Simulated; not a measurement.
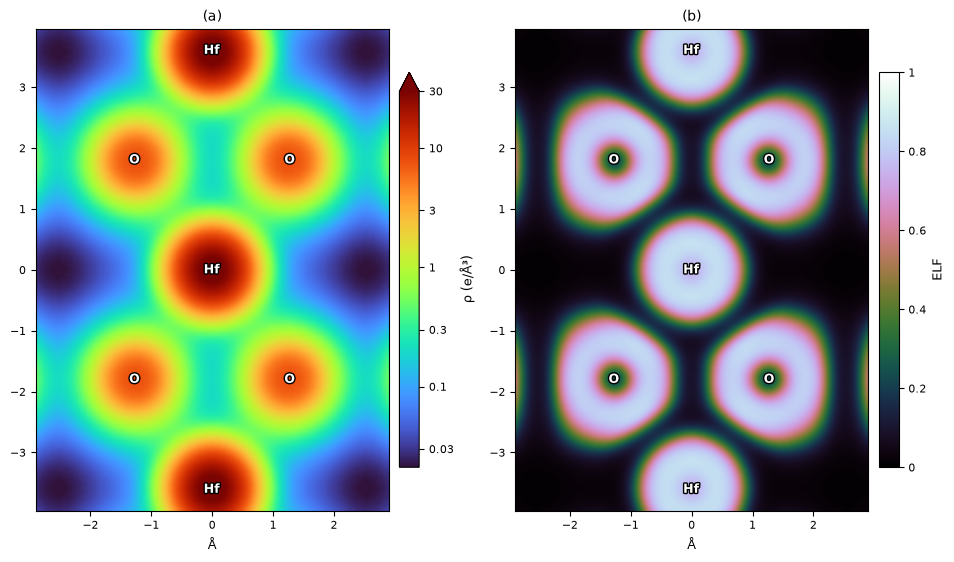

*HfO₂. (a) valence electron density; (b) ELF on the (110) plane of the conventional cell.*

Space group Fm-3m.

Theory: DFT PBE, scalar-relativistic, plane waves, PAW.

Core electrons are frozen (PAW), and the valence fields are smoothed inside the atomic spheres.

```
CELL_PARAMETERS angstrom
5.09727 0.00000 0.00000
0.00000 5.09727 0.00000
0.00000 0.00000 5.09727
ATOMIC_POSITIONS crystal
Hf 0.00000 0.00000 0.00000
Hf 0.50000 0.50000 0.00000
Hf 0.50000 0.00000 0.50000
Hf 0.00000 0.50000 0.50000
O 0.25000 0.25000 0.25000
O 0.75000 0.75000 0.25000
O 0.75000 0.25000 0.75000
O 0.25000 0.75000 0.75000
O 0.75000 0.25000 0.25000
O 0.25000 0.75000 0.25000
O 0.25000 0.25000 0.75000
O 0.75000 0.75000 0.75000
```

What does the map show?

The section cuts through Hf and O sites. Hf–O (2.21 Å): ρ is about 0.56 e/Å³ halfway; the ELF peaks at about 0.85 in the valence shell of O, 0.6 Å from its nucleus, and drops to about 0.15 between the two atoms (no localised pair shows between them). Between the atoms the lowest density in this plane is 0.02 e/Å³. The features right at Hf lie inside the PAW spheres, where the map follows smoothed inner orbitals and isn't to be read closely.

Does the calculation make it a metal, or give it a gap?

It is gapped, with a Kohn–Sham gap of 3.7 eV on the k-point mesh, an upper bound to the gap of this method.

The PBE cell relaxation behind this (3 atoms in its input) took 1.7 s of wall time on 6 threads of Intel Xeon 6975P-C (Granite Rapids), with a peak memory of 0.43 GiB. Launch command: `dft run input.yaml --threads 6 --pin off --max-ram 16384MiB --backend cpu --events-out ev --progress --plain --runs-dir out`. The host was shared, so the time is rough. The program was a development build.
